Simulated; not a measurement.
# C2H4SSi: trial inputs and their diagnosis

Aim: try 3 inputs for C2H4SSi as typed, read how each ends, and find what has to change.

The runs use an electronic-structure code, Gaussian basis; the settings change from run to run.

**1. The relaxed structure**

The structure was relaxed beforehand with PBE0-D4 in a triple-zeta def2 set.

8 atoms, charge 0, spin multiplicity 1.

Atoms are counted from 1 here; the program's logs count them from 0.

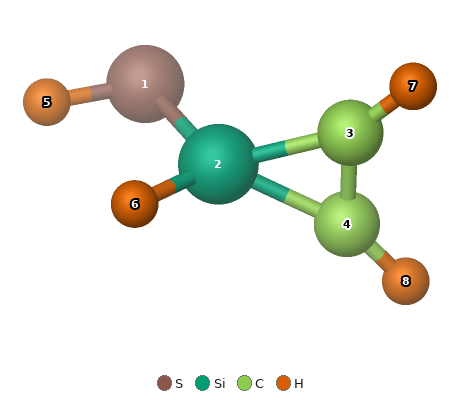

The geometry (sulfur brown, silicon teal, carbon green, hydrogen orange); atoms are numbered from 1 in the order of the file.

**2. Attempt 1**

in.yaml

```yaml
crystal:
  periodic: [false, false, false]
  atoms:
    - {symbol: S, position_ang: [-0.738669, 0.573938, -0.995103]}
    - {symbol: Si, position_ang: [-0.098275, 0.329005, 0.063590]}
    - {symbol: C, position_ang: [0.829665, -0.442838, 0.056327]}
    - {symbol: C, position_ang: [0.047300, -0.858208, 0.390820]}
    - {symbol: H, position_ang: [-0.930103, 1.528890, -0.852266]}
    - {symbol: H, position_ang: [-0.130156, 0.975709, 0.719865]}
    - {symbol: H, position_ang: [1.299692, -0.686520, -0.075031]}
    - {symbol: H, position_ang: [-0.131547, -1.311484, 0.639403]}
basis:
  gaussian: {orbitals: aug-cc-pVTZ, nuclear_model: gaussian}
hamiltonian: {xc: {name: B2GP-PLYP}}
```

On the command line:

```bash
$ dft run in.yaml --threads 2 --pin off --events-out ev --progress --plain --max-ram 4352MiB
```

What it wrote:

```text
Functional definition: B2GP-PLYP
  name "B2GP-PLYP"
  cite "Karton, Tarnopolsky, Lamère, Schatz & Martin, J. Phys. Chem. A 112, 12868 (2008) doi:10.1021/jp801805p"
  cite "Becke, Phys. Rev. A 38, 3098 (1988) doi:10.1103/PhysRevA.38.3098"
  cite "Lee, Yang & Parr, Phys. Rev. B 37, 785 (1988) doi:10.1103/PhysRevB.37.785"
  parameter a = 0.65
  parameter c = 0.36
  exchange = (1 - a)*b88_x + a*exact_x
  correlation = (1 - c)*lyp_c + c*(mp2_os + mp2_ss)
1574 factors; integrals over basis functions are off by at most 8.3e-4 eV
mean field evaluation 1: about -20706.0148 eV, gradient 1.2e2 eV
mean field evaluation 2: about -20706.2913 eV, gradient 1.2e2 eV
mean field evaluation 4: about -20728.2398 eV, gradient 3.0e1 eV
mean field evaluation 8: about -20730.5415 eV, gradient 5.3e-1 eV
mean field evaluation 16: about -20730.5504 eV, gradient 7.1e-4 eV
mean field -20730.55036140 eV, -761.8336741098 hartree, gradient 9.7e-6 eV, S^2 0.000000; 0 other end points of the search recorded, 0 dependent functions left out
12 core orbitals not correlated: weight in the atoms' cores, before any rotation towards them, 0.998 or more for the frozen orbitals, at most 0.001 for the correlated occupied ones
reference -20730.55048667 eV, -761.8336787132 hartree; 11, 11 occupied and 261, 261 virtual orbitals, 1574 factors
second order -19.62510190 eV of doubles, -0.00000000 eV of singles
Total energy: -20737.61552335 eV, -762.0933140225 hartree
```

Wall time 19 s (2 threads of Arm Neoverse V1, shared host); peak memory 0.98 GiB.

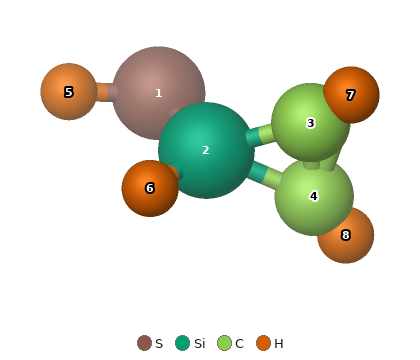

The geometry of this input.

**Diagnosis.** It ended without an error, which proves nothing about the input. The geometry is squeezed well below its size. The shortest distance is 0.55 Å (C3–H7), against 1.08 Å in the relaxed molecule. Its energy is no property of the relaxed molecule. Fix: use the relaxed coordinates.

**3. Attempt 2**

in.yaml

```yaml
crystal:
  periodic: [false, false, false]
  atoms:
    - {symbol: S, position_ang: [-1.171038, 0.953462, -1.530263]}
    - {symbol: Si, position_ang: [-0.162320, 0.452253, -0.063180]}
    - {symbol: C, position_ang: [1.194754, -0.891543, 0.078579]}
    - {symbol: C, position_ang: [-0.082954, -1.281486, 0.546346]}
    - {symbol: H, position_ang: [-1.572007, 2.053454, -1.178094]}
    - {symbol: H, position_ang: [-0.261288, 1.597921, 0.993278]}
    - {symbol: H, position_ang: [2.269749, -1.248247, -0.197165]}
    - {symbol: H, position_ang: [-0.083402, -2.298963, 1.253477]}
basis:
  gaussian: {orbitals: x2c-TZVPPall, fitting: {mean_field: cc-pVTZ-jkfit}, final_grid: {core_spheres: 20, valence_spheres: 16, degree: 47}, point_charges: [{charge: 2.00, position_ang: [4.853, 0.324, -0.344]}]}
hamiltonian: {xc: {name: wB97X}}
scf: {lower_state_search: light}
relax: {f_tol: 0.001, max_steps: 3}
output: {forces: true}
```

Launched as before.

What it wrote:

```text
Functional definition: wB97X
  name "wB97X"
  cite "Chai & Head-Gordon, J. Chem. Phys. 128, 084106 (2008) doi:10.1063/1.2834918"
  cite "Becke, J. Chem. Phys. 107, 8554 (1997) doi:10.1063/1.475007"
  parameter omega = 0.3/bohr
  parameter cx = 0.157706
  parameter cx1 = 0.726479
  parameter cx2 = 1.04760
  parameter cx3 = -5.70635
  parameter cx4 = 13.2794
  parameter css1 = -4.33879
  parameter css2 = 18.2308
  parameter css3 = -31.7430
  parameter css4 = 17.2901
  parameter cos1 = 2.37031
  parameter cos2 = -11.3995
  parameter cos3 = 6.58405
  parameter cos4 = -3.78132
  # The coefficients of nought are those of the uniform gas.
  exchange = spin_sum(e_x_unif_sr(omega)*poly(b97_u_x, 1 - cx, cx1, cx2, cx3, cx4)) + cx*exact_x_sr(omega)
      + exact_x_lr(omega)
  correlation = spin_sum(e_c_pw_same_spin*poly(b97_u_same, 1, css1, css2, css3, css4))
      + integral(e_c_pw_opposite_spin*poly(b97_u_opposite, 1, cos1, cos2, cos3, cos4))
520 factors; integrals over basis functions are off by at most 1.3e0 eV
520 factors; integrals over basis functions are off by at most 5.3e-7 eV
mean field evaluation 1: about -20893.3144 eV, gradient 3.8e1 eV
mean field evaluation 2: about -20894.1808 eV, gradient 3.3e1 eV
mean field evaluation 4: about -20897.0413 eV, gradient 2.5e0 eV
mean field evaluation 8: about -20897.0573 eV, gradient 3.1e-2 eV
mean field evaluation 16: about -20897.0573 eV, gradient 7.3e-5 eV
mean field -20897.05728010 eV, -767.9526905094 hartree, gradient 7.3e-5 eV, S^2 0.000000; 0 other end points of the search recorded, 0 dependent functions left out
the calculation of the forces begins
reference -20897.05724802 eV, -767.9526893306 hartree; 23, 23 occupied and 179, 179 virtual orbitals, 520 factors
relax step   1: F+E_penalty+E_count = -20897.05728010 eV  Δ(F+E_penalty+E_count) = +0.000e0 eV  max|allowed force component| = 7.797e0 eV/Å  Δτ_max = 0.0000 Å  (31 SCF iters, accepted)
these checks for a lower state are left out or cut short: starts, cluster_reference, orbital_swaps, neighbouring_geometries, increment
520 factors; integrals over basis functions are off by at most 1.3e0 eV
520 factors; integrals over basis functions are off by at most 5.4e-7 eV
mean field -20899.07041735 eV, -768.0266719388 hartree, gradient 2.5e-5 eV, S^2 0.000000; 0 other end points of the search recorded, 0 dependent functions left out
the calculation of the forces begins
reference -20899.07038489 eV, -768.0266707461 hartree; 23, 23 occupied and 179, 179 virtual orbitals, 520 factors
relax step   2: F+E_penalty+E_count = -20899.07041735 eV  Δ(F+E_penalty+E_count) = -2.013e0 eV  max|allowed force component| = 2.066e0 eV/Å  Δτ_max = 0.1926 Å  (42 SCF iters, accepted)
these checks for a lower state are left out or cut short: starts, cluster_reference, orbital_swaps, neighbouring_geometries, increment
520 factors; integrals over basis functions are off by at most 1.3e0 eV
520 factors; integrals over basis functions are off by at most 5.4e-7 eV
mean field -20899.50157282 eV, -768.0425166100 hartree, gradient 3.6e-5 eV, S^2 0.000000; 0 other end points of the search recorded, 0 dependent functions left out
the calculation of the forces begins
reference -20899.50154060 eV, -768.0425154262 hartree; 23, 23 occupied and 179, 179 virtual orbitals, 520 factors
relax step   3: F+E_penalty+E_count = -20899.50157282 eV  Δ(F+E_penalty+E_count) = -4.312e-1 eV  max|allowed force component| = 7.694e-1 eV/Å  Δτ_max = 0.1939 Å  (37 SCF iters, accepted)
Error: geometry relaxation did not converge after 3 steps: max|allowed force component| = 7.69e-1 eV/Å (threshold 1.0e-3). Raise `relax.max_steps` over both its present limit and 3, loosen `relax.f_tol`, or start from a geometry closer to equilibrium. Where this run's directory can be resumed (`checkpoint.write`), a resume goes on for up to `relax.max_steps` more
```

Run time: 22 s. Hardware: 2 threads of Arm Neoverse V1, shared host.

Diagnosis: The run did not converge. The relaxation is allowed too few steps for its threshold. The start was also shaken off the relaxed geometry, so there is far to go. To mend it, raise relax.max_steps, and remove the point charge.

**4. Attempt 3**

in.yaml

```yaml
crystal:
  periodic: [false, false, false]
  atoms:
    - {symbol: S, position_ang: [-1.181870, 0.918301, -1.592164]}
    - {symbol: Si, position_ang: [-0.134777, 0.451207, 0.101744]}
    - {symbol: C, position_ang: [1.137826, -0.708540, 0.090124]}
    - {symbol: C, position_ang: [0.064869, -1.176971, 0.625312]}
    - {symbol: H, position_ang: [-1.488165, 2.096763, -1.168822]}
    - {symbol: H, position_ang: [-0.178499, 1.561135, 0.987243]}
    - {symbol: H, position_ang: [2.079507, -1.098432, -0.120050]}
    - {symbol: H, position_ang: [-0.210475, -2.098374, 1.023045]}
basis:
  gaussian: {orbitals: LANL2DZ}
hamiltonian: {xc: {name: B3LYP5}}
output: {forces: true}
```

The command is unchanged.

What it wrote:

```text
Error: <dir> can't be read: No such file or directory (os error 2)
```

Wall time 0.05 s (2 threads of Arm Neoverse V1, shared host).

Diagnosis: The program refused the input before any cycle. The line that matters: «<dir> can't be read: No such file or directory (os error 2)» No basis of that name is known. Fix: choose a basis that the program's library holds for every element. Its coordinates are also moved off the relaxed structure.

**5. How the tries ended**

```csv
attempt,level,ended,cause,time
1,B2GP-PLYP/aug-cc-pVTZ,converged,the geometry is squeezed well below its size,19 s
2,wB97X/x2c-TZVPPall,not converged,the relaxation is allowed too few steps for its threshold,22 s
3,B3LYP5/LANL2DZ,refused,no basis of that name is known,0.05 s
```

1 converged, 1 not converged, 1 refused. A refusal costs next to no computing time. The dangerous case is the input that converges on a wrong geometry, charge, spin, basis or grid: often only a look at the input shows it.
